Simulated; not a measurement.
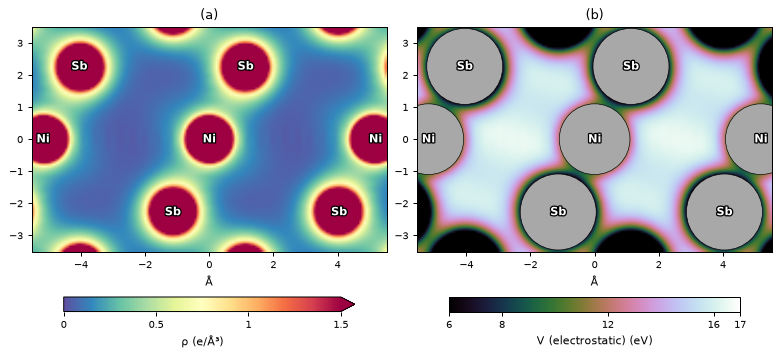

NiSb2. (a) valence charge density (pseudo); (b) electrostatic potential (local pseudopotential plus Hartree) felt by an electron on the (001) plane of the conventional cell. Grey discs cover the atomic cores in the potential map.

Space group Pnnm; computed pressure about 3 GPa in this cell; computed without spin polarisation.

Method: DFT PBE, scalar-relativistic, plane waves, PAW.

Core electrons are frozen (PAW), and the valence fields are smoothed inside the atomic spheres.

Read the bonding off the picture.

Answer. The plane passes through Ni and Sb nuclei. Ni–Sb (2.54 Å): the density is about 0.43 e/Å³ at the midpoint. Between the atoms the lowest density in this plane is 0.03 e/Å³. Outside the cores the potential energy rises away from the atoms and is highest about 2.4 Å from the nearest atoms; its zero is arbitrary.

Metal or insulator at this level of theory?

Answer. It is metallic or semimetallic at this level of theory: no gap opens.

Time and hardware: the PBE single point behind this (6 atoms in its input) took 74 s on one thread of Arm Neoverse V1, with a peak memory of 0.77 GiB. The host was shared, so the time is rough. The program was a development build.
